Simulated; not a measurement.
# Moving the knobs of a GW run on Cs2AgBiBr6 (Fm-3m)

Aim: change settings of a G0W0 run on Cs2AgBiBr6 (Fm-3m) and see what moves.

Program: an electronic-structure code. Level of theory: G0W0 on PBE, plane waves, PAW; PAW set soft_1. Results are calculated unless marked as measured.

In doubt: one-shot GW on d or f shells is unsure, so the values of those runs are not to be relied on.

**1. The structure**

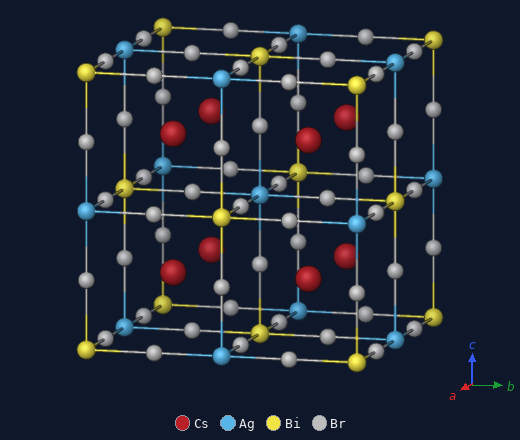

Start, viewed slightly off an axis; caesium red, silver blue, bismuth yellow, bromine light grey. This picture shows the conventional cell, with its axes. Some periodic images of atoms are drawn too.

The cell and positions are those that the Materials Project relaxed with its own functionals (PBE, PBE+U or r2SCAN), kept fixed. Spin-orbit coupling is left out unless a step names it.

**2. The base run: 2×2×2 mesh, 860 empty bands, screening to 100 eV, PAW set soft_1 files**

Now the one-shot GW correction: screening in the RPA, then the self-energy of the levels asked for. This step takes PAW set soft_1 files.

input.yaml reads:

```yaml
crystal:
  lattice:
    - [0.0, 5.744148, 5.744148]
    - [5.744148, 0.0, 5.744148]
    - [5.744148, 5.744148, 0.0]
  atoms:
    - { symbol: Cs, position: [0.75, 0.75, 0.75] }
    - { symbol: Cs, position: [0.25, 0.25, 0.25] }
    - { symbol: Ag, position: [0.5, 0.5, 0.5] }
    - { symbol: Bi, position: [0.0, 0.0, 0.0] }
    - { symbol: Br, position: [0.749194, 0.250806, 0.250806] }
    - { symbol: Br, position: [0.250806, 0.250806, 0.749194] }
    - { symbol: Br, position: [0.250806, 0.749194, 0.749194] }
    - { symbol: Br, position: [0.250806, 0.749194, 0.250806] }
    - { symbol: Br, position: [0.749194, 0.250806, 0.749194] }
    - { symbol: Br, position: [0.749194, 0.749194, 0.250806] }
kpoints:
  mp_grid: { grid: [2, 2, 2] }
hamiltonian:
  xc: pbe
  pseudopotentials: { kind: paw, paw: { folder: soft_1 } }
scf:
  occupations: { method: fixed }
gw:
  n_empty_bands: 860
  ecut_chi: 100
  qp_bands: [v3, c3]
  qp_kpoints: band_edges
  screening: { model: contour_deformation }
```

Command:

```console
> dft run input.yaml --threads 4 --pin off --max-ram 138240MiB --backend cuda --events-out ev --progress --plain --runs-dir out --devices 1 --max-vram 26GiB
```

Numbers of over 12 decimals in the logs are rounded to 6 here.

The program printed:

```text
GPUs: using 1 of 1 available (devices: 1).
Engine: dft, x86_64-unknown-linux-gnu
Pseudopotentials: kind: paw
Pseudopotential: Cs, paw, valence charge 9, recommended cutoff 420 eV (normal), soft_1/Cs.paw
Pseudopotential: Ag, paw, valence charge 19, recommended cutoff 420 eV (normal), soft_1/Ag.paw
Pseudopotential: Bi, paw, valence charge 15, recommended cutoff 420 eV (normal), soft_1/Bi.paw
Pseudopotential: Br, paw, valence charge 7, recommended cutoff 420 eV (normal), soft_1/Br.paw
Functional definition: PBE
  parameter kappa = 0.804
  parameter beta = 0.066725
  exchange = pbe_x(kappa = kappa, mu = beta*pi^2/3)
  correlation = pbe_c(beta = beta)
device memory: the entry about to start is reckoned to put 4.5 GiB on a device that reports 52.1 GiB free (of which the cap on the GPU budget leaves the run 26.0 GiB)
GPU FFT provider: cuFFT
GPU libraries: cuBLAS 13.8.2, cuFFT 12.4.0, cuSOLVER 12.3.4
Crystal: 10 atoms, lattice volume = 379.059 Å³
Basis set: ecut = 420 eV, 7391 PW (Γ)
Bands: 57, of which v1, the nominal top of the filled ones, is band 47 counted from 1 (46 counted from 0)
Symmetry: 48 space group operations
Space group: Fm-3m (ITA 225), of the structure as read, at distance tolerance 7.2e-5 Å
k-points: 3 of 8
Non-local potential: Cs, projectors of the file, l = 0: 3, l = 1: 2, l = 2: 2, l = 3: 2
Non-local potential: Ag, projectors of the file, l = 0: 3, l = 1: 2, l = 2: 2, l = 3: 1
Non-local potential: Bi, projectors of the file, l = 0: 2, l = 1: 2, l = 2: 2, l = 3: 1
Non-local potential: Br, projectors of the file, l = 0: 2, l = 1: 2, l = 2: 2
PAW form: soft (Blöchl's): semilocal exchange-correlation on the pseudo side does not see the compensation charge
PAW one-centre angular grid: Cs, 194 points (default); XC on 64 Gauss nodes
PAW one-centre angular grid: Ag, 590 points (default); XC on 64 Gauss nodes
PAW one-centre angular grid: Bi, 590 points (default); XC on 64 Gauss nodes
PAW one-centre angular grid: Br, 110 points (default); XC on 64 Gauss nodes
Initial density: superposition of atomic densities (chi_scale 0.1, normalization cell, long waves kept (reshape's long-wave potential 0.00 eV rms))
Initial wavefunctions: pseudopotential atomic-orbital guess
GPU buffer pool allocated for 216000 grid points (all kernels)
GPU transforms: local potential and band sums: pruned to the plane-wave sphere, on 54×60×60
Functional: x = pbe(κ = 0.804, μ = 0.219515), c = pbe(β = 0.066725)
SCF iter   1: F=—  HF=-48044.532297 eV  |F-HF|=—  |Δ(HF+E_count)|=         —  Δρ=2.81e-2  dr2=6.00e0  ethr=3.10e-3  ⟨swp⟩=5.0  Hψ=571  notcnv=0  defer=17
preconditioner: auto → Resta (q_TF=auto, 2.163 Å⁻¹)  ε∞=3.7  [insulator: Δε(μ)=1.520 eV  Ē_g=9.863 eV  n_scr=58 (ndim 8)  ℏωp=16.2 eV  f_vac=0.014  ε∞_Penn≈3.7]
[...]
NSCF: frozen V_eff on 1 k-points
device memory: the entry about to start is reckoned to put 1.4 GiB on a device that reports 52.2 GiB free (of which the cap on the GPU budget leaves the run 26.0 GiB)
NSCF: frozen V_eff on 1 k-points
SCF converged after 9 iterations
Free energy (F): -48042.114648 eV
Harris-Foulkes:  -48042.114648 eV  (|F-HF|=5.94e-9)
Internal energy: -48042.114648 eV  (E = F + TS)
E sigma→0 (E₀):  -48042.114648 eV
Fermi energy:    3.590328 eV
--- Per-component energies (eV) ---
  E_band       = -852.361267
  E_kinetic    = 1795.321902
  E_local      = -8058.077911  (includes V_loc(G=0)·N_el)
  E_nonlocal   = 797.273124
  E_hartree    = 3355.691507
  E_xc         = -1850.907399
  E_vxc        = -1259.749714  (∫ρ·V_xc dr)
  E_paw        = -38620.703669  (= ΣΔE_a)
  E_vpaw       = -838.499854  (= ΣTr[D̂ρ^β])
  E_aug_tail   = 0.000597  (compensation charges beyond the density's cutoff)
  E_ewald      = -5460.712800
  E_smearing   = -0.000000  (= −TS)
  E_closure    = 0.000000  (closes the sum)
  Σ components = -48042.114648   (vs F -48042.114648, Δ=0.00e0)
--- Band table (eV) ---
  k-point 0: bands = [... 43 lower, 2.6154, 2.6154, 3.0315, 3.0315, 5.9258, 5.9258, 5.9258, 7.2895, ... 6 higher]
  k-point 1: bands = [... 43 lower, 2.3447, 2.3487, 2.5426, 2.5426, 4.9033, 7.1273, 7.1273, 8.6309, ... 6 higher]
  k-point 2: bands = [... 43 lower, 2.2819, 2.6014, 3.0268, 3.5903, 6.3527, 6.3527, 6.6682, 7.8291, ... 6 higher]
--- G₀W₀: contour deformation, 7 samples at zero and on the imaginary axis and 1 off it, 8 q-points, 860 empty bands' worth ---
  eigenvalues of the whole cell's RPA ε∞ on this k-mesh (on a slab, of 1 + 4πα/V) = 5.5225, 5.5225, 5.5225; static W/v taken at q = 0 is 0.181076
  bands read: the sum over 907 bands ends inside a degenerate multiplet in 1 slot, whose members it reads at an even weight; the widest, k=0: bands 906 to 908 (counted from 1) at 2/3 each
  gw.qp_kpoints: band_edges: 3 of 3 stored k-points solved, in 1 pass; an edge of the gap read off the rows below is read off those points alone
    ik  band        ε_KS         Σx   Σc(E_QP)       V_xc       Z   E_QP_lin       E_QP  E_QP is
     0    45      2.6154   -19.7616     2.8393   -15.9032  0.7354     1.5630     1.5963  root
     0    46      3.0315   -26.1968     3.2701   -22.2084  0.7332     2.2989     2.3133  root
     0    47      3.0315   -26.1968     3.2701   -22.2084  0.7332     2.2989     2.3133  root
     0    48      5.9258    -9.4843    -3.3911   -13.2598  0.7699     6.3134     6.3102  root
     0    49      5.9258    -9.4843    -3.3911   -13.2598  0.7699     6.3134     6.3102  root
     0    50      5.9258    -9.4843    -3.3911   -13.2598  0.7699     6.3134     6.3102  root
     1    45      2.3487   -18.6836     1.9395   -16.0072  0.7433     1.5963     1.6118  root
     1    46      2.5426   -22.4643     3.1445   -18.4236  0.7286     1.6218     1.6464  root
[...]
2    47      3.5903   -24.2256     2.4695   -21.1345  0.7469     2.9597     2.9687  root
     2    48      6.3527   -10.3402    -3.4719   -14.2409  0.7599     6.7861     6.7814  root
     2    49      6.3527   -10.3402    -3.4719   -14.2409  0.7599     6.7861     6.7814  root
     2    50      6.6682   -10.8326    -3.5625   -14.8577  0.7514     7.1374     7.1308  root
```

The job ended after 24 s (1 × NVIDIA H100 80GB HBM3 (shared by 3 runs) with 4 threads of AMD EPYC 7R13 (Zen 3), shared host; peak memory 2 GiB).

Numbers from this step:

- bands summed: 907
- RPA ε∞ on this mesh (eigenvalues): 5.523, 5.523, 5.523
- plane waves in the screening matrix: 869
- q-points in the mesh: 8
- G0W0 gap on the mesh: 2.297 eV
- k of the valence top: 0, -0.5, -0.5
- k of the conduction bottom: 0, 0, -0.5
- starting gap on the mesh: 1.313 eV
- Z at the valence top: 0.7469
- Z at the conduction bottom: 0.7756
- least direct G0W0 gap on the computed points: 3.619 eV

The gap on the mesh goes from 1.31 eV to 2.30 eV, a correction of +0.98 eV. Between the two edge states, bare exchange in place of the xc potential would open the gap by 6.87 eV, and correlation takes back 5.89 eV.

**3. Variant: potentials**

Other atomic data (norm-conserving) test the pseudisation: the cutoff goes from 420 to 960 eV, with the same valence electrons.

This step: G0W0 on PBE, plane waves, norm-conserving pseudopotentials.

input.yaml, as its differences from that of step 2:

```diff
@@ -20,3 +20,3 @@
   xc: pbe
-  pseudopotentials: { kind: paw, paw: { folder: soft_1 } }
+  pseudopotentials: { kind: nc }
 scf:
```

The program printed:

```text
GPUs: using 1 of 1 available (devices: 1).
[...]
GPU FFT provider: cuFFT
GPU libraries: cuBLAS 13.8.2, cuFFT 12.4.0, cuSOLVER 12.3.4
Crystal: 10 atoms, lattice volume = 379.059 Å³
Basis set: ecut = 960 eV, 25605 PW (Γ)
Bands: 57, of which v1, the nominal top of the filled ones, is band 47 counted from 1 (46 counted from 0)
[... 1 set-up line as in the run before ...]
[...]
k-points: 3 of 8
[...]
GPU buffer pool allocated for 729000 grid points (all kernels)
[...]
SCF iter   1: F=—  HF=-10923.723918 eV  |F-HF|=—  |Δ(HF+E_count)|=         —  Δρ=2.80e-2  dr2=6.13e0  ethr=3.10e-3  ⟨swp⟩=5.7  Hψ=604  notcnv=0  defer=19
[...]
SCF iter   9: F=-10921.153948 eV  HF=-10921.153948 eV  |F-HF|=1.03e-8  |Δ(HF+E_count)|=   3.57e-7  Δρ=1.28e-6  dr2=6.16e-9  ethr=1.06e-10  ⟨swp⟩=18.3  Hψ=987  notcnv=0
SCF 1 converged in 9 iterations: F = -10921.153948 eV  dr2 = 6.16e-9
[...]
0    45      2.6378   -19.7080     2.8241   -15.9003  0.7351     1.6233     1.6542  root
     0    46      3.0476   -26.1574     3.2547   -22.2007  0.7330     2.3320     2.3457  root
     0    47      3.0476   -26.1574     3.2547   -22.2007  0.7330     2.3320     2.3457  root
     0    48      5.9369    -9.4585    -3.3851   -13.2524  0.7698     6.3494     6.3458  root
     0    49      5.9369    -9.4585    -3.3851   -13.2524  0.7698     6.3494     6.3458  root
     0    50      5.9369    -9.4585    -3.3851   -13.2524  0.7698     6.3494     6.3458  root
     1    45      2.3669   -19.3639     2.8939   -15.4593  0.7313     1.3210     1.3562  root
     1    46      2.5621   -22.3874     3.1275   -18.3880  0.7284     1.6666     1.6903  root
[...]
2    47      3.6048   -24.1918     2.4581   -21.1355  0.7467     2.9982     3.0066  root
     2    48      6.3621   -10.3169    -3.4656   -14.2390  0.7598     6.8239     6.8185  root
     2    49      6.3621   -10.3169    -3.4656   -14.2390  0.7598     6.8239     6.8185  root
     2    50      6.6761   -10.8107    -3.5560   -14.8590  0.7513     7.1759     7.1683  root
[key lines of the parts left out:]
SCF converged after 9 iterations
Free energy (F): -10921.153948 eV
Fermi energy:    3.604778 eV
```

Run time: 22 s. Hardware: 1 × NVIDIA H100 80GB HBM3 (shared by 3 runs) with 4 threads; peak memory 3.3 GiB.

The G0W0 gap on the mesh is 2.292 eV.

Against the base:

```
setting            base          variant
  files  PAW set soft_1  norm-conserving
```

```
                                    quantity  variant   base
                    starting gap on the mesh    1.312  1.313
                        G0W0 gap on the mesh    2.292  2.297
least direct G0W0 gap on the computed points    3.608  3.619
                        Z at the valence top    0.747  0.747
                  Z at the conduction bottom    0.776  0.776
```

**4. Variant: potentials**

This step: G0W0 on PBE, plane waves, PAW.

input.yaml, as its differences from that of step 3:

```diff
@@ -20,3 +20,3 @@
   xc: pbe
-  pseudopotentials: { kind: nc }
+  pseudopotentials: { kind: paw, source: dft }
 scf:
```

The program printed:

```text
GPUs: using 1 of 1 available (devices: 1).
[...]
GPU FFT provider: cuFFT
GPU libraries: cuBLAS 13.8.2, cuFFT 12.4.0, cuSOLVER 12.3.4
Crystal: 10 atoms, lattice volume = 379.059 Å³
Basis set: ecut = 680 eV, 15353 PW (Γ)
Bands: 98, of which v1, the nominal top of the filled ones, is band 81 counted from 1 (80 counted from 0)
[... 1 set-up line as in the run before ...]
[...]
k-points: 3 of 8
[...]
GPU buffer pool allocated for 373248 grid points (all kernels)
[...]
SCF iter   1: F=—  HF=-71911.276737 eV  |F-HF|=—  |Δ(HF+E_count)|=         —  Δρ=5.30e-2  dr2=1.70e1  ethr=3.10e-3  ⟨swp⟩=9.0  Hψ=1159  notcnv=0  defer=43
[...]
SCF iter  10: F=-71904.156503 eV  HF=-71904.156503 eV  |F-HF|=1.32e-9  |Δ(HF+E_count)|=   5.32e-7  Δρ=3.56e-6  dr2=5.59e-8  ethr=6.17e-11  ⟨swp⟩=33.0  Hψ=3125  notcnv=0
SCF 1 converged in 10 iterations: F = -71904.156503 eV  dr2 = 5.59e-8
[...]
0    79      3.9259   -19.7640     2.8287   -15.9045  0.7362     2.8609     2.8951  root
     0    80      4.3389   -26.1773     3.2505   -22.1896  0.7337     3.5865     3.6017  root
     0    81      4.3389   -26.1773     3.2505   -22.1896  0.7337     3.5865     3.6017  root
     0    82      7.2381    -9.4718    -3.4074   -13.2522  0.7705     7.6140     7.6110  root
     0    83      7.2381    -9.4718    -3.4074   -13.2522  0.7705     7.6140     7.6110  root
     0    84      7.2381    -9.4718    -3.4074   -13.2522  0.7705     7.6140     7.6110  root
     1    79      3.6589   -18.6834     1.9353   -16.0062  0.7440     2.9012     2.9168  root
     1    80      3.8521   -22.4476     3.1277   -18.4071  0.7293     2.9135     2.9393  root
[...]
2    81      4.8991   -24.2043     2.4538   -21.1155  0.7475     4.2547     4.2641  root
     2    82      7.6650   -10.3288    -3.4896   -14.2339  0.7606     8.0851     8.0806  root
     2    83      7.6650   -10.3288    -3.4896   -14.2339  0.7606     8.0851     8.0806  root
     2    84      7.9805   -10.8217    -3.5806   -14.8509  0.7521     8.4351     8.4290  root
[key lines of the parts left out:]
SCF converged after 10 iterations
Free energy (F): -71904.156503 eV
Fermi energy:    4.899054 eV
```

It took 19 s on 1 × NVIDIA H100 80GB HBM3 (shared by 3 runs) with 4 threads; peak memory 2.8 GiB; 23 s of CPU time.

The G0W0 gap on the mesh is 2.303 eV.

Against the base:

```
setting            base   variant
  files  PAW set soft_1  hard PAW
```

```
                                    quantity  variant   base
                    starting gap on the mesh    1.317  1.313
                        G0W0 gap on the mesh    2.303  2.297
least direct G0W0 gap on the computed points    3.628  3.619
                        Z at the valence top    0.747  0.747
                  Z at the conduction bottom    0.776  0.776
```

**5. Variant: frequency model**

A plasmon pole stands in for the full frequency dependence of the screening; this run shows what that costs in accuracy.

This step: G0W0 on PBE, plane waves, PAW; PAW set soft_1.

input.yaml, as its differences from that of step 4:

```diff
@@ -20,3 +20,3 @@
   xc: pbe
-  pseudopotentials: { kind: paw, source: dft }
+  pseudopotentials: { kind: paw, paw: { folder: soft_1 } }
 scf:
@@ -28,2 +28,2 @@
   qp_kpoints: band_edges
-  screening: { model: contour_deformation }
+  screening: { model: godby_needs }
```

The program printed:

```text
GPUs: using 1 of 1 available (devices: 1).
[...]
GPU FFT provider: cuFFT
GPU libraries: cuBLAS 13.8.2, cuFFT 12.4.0, cuSOLVER 12.3.4
Crystal: 10 atoms, lattice volume = 379.059 Å³
Basis set: ecut = 420 eV, 7391 PW (Γ)
Bands: 57, of which v1, the nominal top of the filled ones, is band 47 counted from 1 (46 counted from 0)
[... 1 set-up line as in the run before ...]
[...]
k-points: 3 of 8
[...]
GPU buffer pool allocated for 216000 grid points (all kernels)
[...]
SCF iter   1: F=—  HF=-48044.532297 eV  |F-HF|=—  |Δ(HF+E_count)|=         —  Δρ=2.81e-2  dr2=6.00e0  ethr=3.10e-3  ⟨swp⟩=5.0  Hψ=571  notcnv=0  defer=17
[...]
SCF iter   9: F=-48042.114648 eV  HF=-48042.114648 eV  |F-HF|=5.94e-9  |Δ(HF+E_count)|=   5.80e-7  Δρ=2.13e-6  dr2=2.33e-8  ethr=1.06e-10  ⟨swp⟩=17.3  Hψ=892  notcnv=0
SCF 1 converged in 9 iterations: F = -48042.114648 eV  dr2 = 2.33e-8
[...]
0    45      2.6154   -19.7616     2.8335   -15.9032  0.7724     1.5773     1.5905  root
     0    46      3.0315   -26.1968     3.3263   -22.2084  0.7647     2.3668     2.3695  root
     0    47      3.0315   -26.1968     3.3263   -22.2084  0.7647     2.3668     2.3695  root
     0    48      5.9258    -9.4843    -3.3374   -13.2598  0.7974     6.3651     6.3639  root
     0    49      5.9258    -9.4843    -3.3374   -13.2598  0.7974     6.3651     6.3639  root
     0    50      5.9258    -9.4843    -3.3374   -13.2598  0.7974     6.3651     6.3639  root
     1    45      2.3487   -18.6836     1.9804   -16.0072  0.7762     1.6484     1.6526  root
     1    46      2.5426   -22.4643     3.1487   -18.4236  0.7676     1.6435     1.6506  root
[...]
2    47      3.5903   -24.2256     2.5484   -21.1345  0.7743     3.0449     3.0476  root
     2    48      6.3527   -10.3402    -3.4024   -14.2409  0.7971     6.8571     6.8509  root
     2    49      6.3527   -10.3402    -3.4024   -14.2409  0.7971     6.8571     6.8509  root
     2    50      6.6682   -10.8326    -3.4764   -14.8577  0.7835     7.2174     7.2169  root
[key lines of the parts left out:]
SCF converged after 9 iterations
Free energy (F): -48042.114648 eV
Fermi energy:    3.590328 eV
```

Run time: 17 s. Hardware: 1 × NVIDIA H100 80GB HBM3 (shared by 3 runs) with 4 threads; peak memory 2.4 GiB.

The G0W0 gap on the mesh is 2.274 eV.

Against the base:

```
        setting                 base       variant
frequency model  contour deformation  plasmon pole
```

```
                                    quantity  variant   base
                    starting gap on the mesh    1.313  1.313
                        G0W0 gap on the mesh    2.274  2.297
least direct G0W0 gap on the computed points    3.669  3.619
                        Z at the valence top    0.774  0.747
                  Z at the conduction bottom    0.801  0.776
```

**6. Summary of results**

```json
{
 "base": "2.30 eV, 24 s",
 "potentials": "2.30 eV, 19 s",
 "frequency model": "2.27 eV, 17 s"
}
```

Potentials: the gap moves by −0.01 eV (the plane-wave cutoff goes from 420 to 960 eV). Potentials: the gap moves by +0.01 eV (the plane-wave cutoff goes from 420 to 680 eV). Frequency model: the gap moves by −0.02 eV. All runs here use a coarse mesh and modest cutoffs; they test settings and are not final values. The 2×2×2 mesh is coarse for this cell (its supercell is 16 Å along the shortest edge). The RPA ε∞ on it, from the PBE start, is 5.52; such meshes misread the long-range screening, most where the gap is narrow. Where an edge is built on 6p states of lead, bismuth or thallium, scalar-relativistic gaps usually stand too wide, by a few tenths to over one eV. A d shell, filled or nearly so, lies near the gap. One-shot GW converges very slowly in bands there, not always from below, and on a semilocal start the gap tends to come out low; starts rich in exact exchange can overshoot instead. The many-body steps are scalar-relativistic: spin-orbit coupling is not in them.

[Paths, hosts, dates, memory and timing lines, banners, echoed tables and standing remarks are left out of the program output.]

[Logs are printed without paths, hosts, clocks, repeated set-up lines and the standing remarks that a program may print on its own settings, such as how far it seeks lower states.]

[Runs of the session that timed out or met a known fault of the program may be left out.]

[Cells called generated may have been cut or substituted from an entry of the Crystallography Open Database or the Materials Project.]

[Hosts, paths, dates, database ids (printed as entryN), source tags and the programs' standing remarks are cut or masked in the printed files.]
